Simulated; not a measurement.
MgSe

Input file:

```
crystal:
  lattice:
    - [0.0, -2.78900415, -2.7255]
    - [0.0, 2.78900415, -2.7255]
    - [5.451, 0.0, 0.0]
  atoms:
    - { symbol: Mg, position: [0.5382498624, 0.4617501376, 0.5] }
    - { symbol: Mg, position: [-0.0382498624, 0.0382498624, 0.0] }
    - { symbol: Se, position: [0.4671455305, 0.5328544695, 0.0] }
    - { symbol: Se, position: [0.0328544695, -0.0328544695, 0.5] }
basis:
  ecutwfc: 520.0
kpoints:
  mp_grid: { grid: [8, 8, 6] }
hamiltonian:
  xc: pbesol
scf:
  occupations: { method: gaussian, width: 0.05 }
output:
  forces: true
  stress: true
  eigenvalues: true
  write_density: true
  write_potential: true
  elf: true
  volumetric_format: npy
```

Command:

```sh
dft run input.yaml --threads 1 --pin off --max-ram 2048MiB --backend cpu --events-out ev --progress --plain --runs-dir out
```

Below, planes, directions and counts refer to the conventional cell (a = 5.45 Å, b = 5.58 Å, c = 5.45 Å, α = 90.00°, β = 90.00°, γ = 90.00°).

Space group Cmcm; changed on purpose from its base cell (mode 4 frozen in at -0.208 Å, normal strain along y +0.0233); not relaxed (largest force 0.4 eV/Å).

Level of theory: DFT PBEsol, scalar-relativistic, plane waves, PAW.

Core electrons are frozen (PAW), and the valence fields are smoothed inside the atomic spheres.

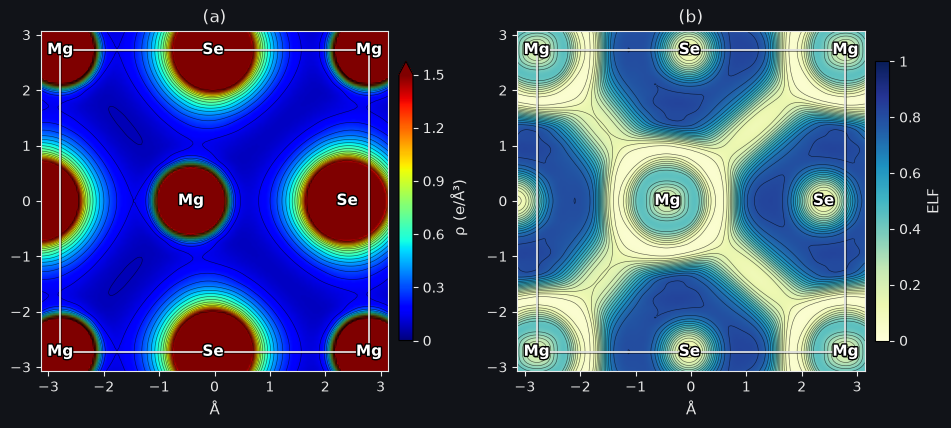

Figure 1. (a) valence electron density; (b) electron localisation function on the (100) plane of the conventional cell.

> Interpret the plot.

- Atoms in the plane: Mg and Se.
- Mg–Se (2.75 Å): the density is about 0.25 e/Å³ at the midpoint; the ELF is about 0.75 at the midpoint; an ionic contact with no shared pair.
- Mg–Se (2.82 Å): ρ at the midpoint is about 0.21 e/Å³, with its minimum of 0.13 e/Å³ about 1.1 Å from Mg; the ELF is about 0.70 at the midpoint; an ionic contact with no shared pair.
- Between the atoms the lowest density in this plane is 0.07 e/Å³.

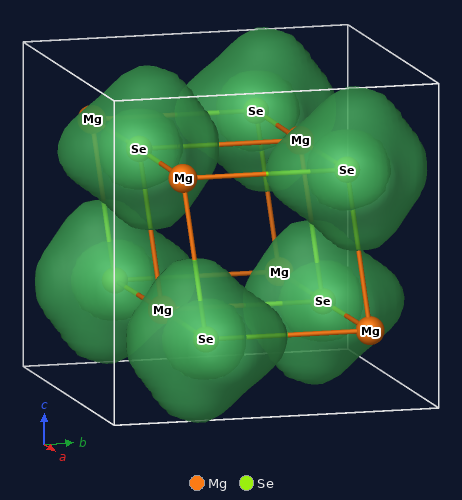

Figure 2. Isosurface of the electron localisation function at 0.75 (green), seen slightly off an axis. Only the valence region is drawn (cores and ρ < 0.01 e/Å³ removed). Sticks mark near contacts.

> Where are the electrons localised?

The ELF exceeds this value in four regions wrapped around Se (the valence shell of each), counted in one cell of 8 atoms. Any copies at cell faces, edges or corners count once. Along the contacts the grid gives the following. Mg–Se (2.73 Å): the ELF is about 0.75 at the midpoint; a closed-shell, largely ionic contact.

> Does the calculation give a band gap?

It is gapped, with a Kohn–Sham gap of 1.5 eV on the k-point mesh, an upper bound to the gap of this method.

Timing: the PBEsol single point behind this (4 atoms in its input) took 18 s of wall time on one thread of Arm Neoverse V2. The host was shared, so the time is rough. The program was a development build.
